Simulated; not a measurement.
## BaF2 (Fm-3m): how ε∞ follows the gap

The empty bands of BaF2 (Fm-3m) are shifted up rigidly by Δ, and ε∞ is computed for each shift.

Symmetry: Fm-3m, No. 225, cubic system. The conventional cell has a = 6.200 Å, b = 6.200 Å, c = 6.200 Å, α = 90.00°, β = 90.00°, γ = 90.00°. Ba on site a has 8 F at 2.68 Å as nearest neighbours. Around F on site c lie 4 Ba at 2.68 Å.

Method: PBE, independent particles, k-mesh 6×6×6 with interpolation inside its cells, Gaussian parameter 0.1 eV.

Launch of the response step: `dft run input.yaml --threads 4 --pin off --max-ram 8192MiB --backend cpu --events-out ev --progress --plain --runs-dir out`. The series took 22 s in all, on 4 threads of Intel(R) Xeon(R) 6975P-C (Granite Rapids) (shared host).

```
Δ (eV)     ε∞
  0.00  2.517
  0.40  2.472
  0.80  2.431
  1.20  2.392
  1.60      ?
  2.00  2.321
```

With one effective transition at E₀ and fixed dipole strength, ε∞ − 1 = A/(E₀ + Δ), so 1/(ε∞ − 1) is linear in Δ.

Working, on the rows shown:

| x = Δ (eV) | y = 1/(ε∞ − 1) |
| --- | --- |
| 0 | 0.659196 |
| 0.4 | 0.679348 |
| 0.8 | 0.698812 |
| 1.2 | 0.718391 |
| 2 | 0.757002 |

Means: x̄ = 0.88, ȳ = 0.70255. Σ(x − x̄)(y − ȳ) = 0.1156, Σ(x − x̄)² = 2.368. Slope = 0.1156 / 2.368 = 0.04884; intercept = ȳ − slope · x̄ = 0.65957. Turned back into ε∞, the line misses the rows shown by at most 0.00087.

**Question.** What does the fit predict for the withheld row, and how well does it do?

**Answer.** At x = 1.6 the line gives y = 0.73771, that is 2.356. The run gave 2.355, so the interpolation is off by 0.00054, 0.3 % of the range in the table.

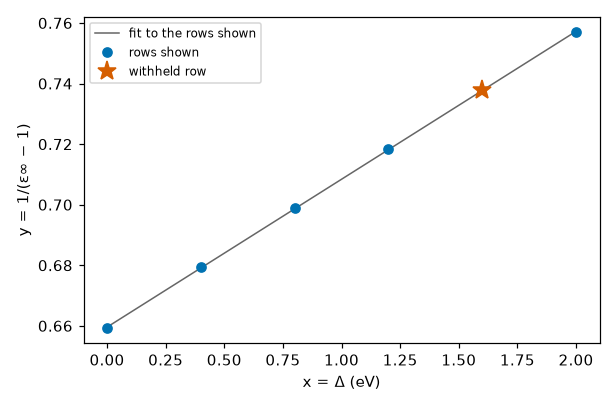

Refitted with all rows, the slope is 0.0489 and the intercept 0.65956. These give E₀ = intercept/slope = 13.5 eV, far above the least direct gap of 6.93 eV: most of the screening comes from transitions well over the edge. Over the first step ε∞ falls by 4 % per eV. Excitons are left out and so are local fields; PBE gaps are as a rule too small. Spin-orbit coupling is left out.

[Logs are printed without paths, hosts, clocks, repeated set-up lines and the standing remarks that a program may print on its own settings, such as how far it seeks lower states.]
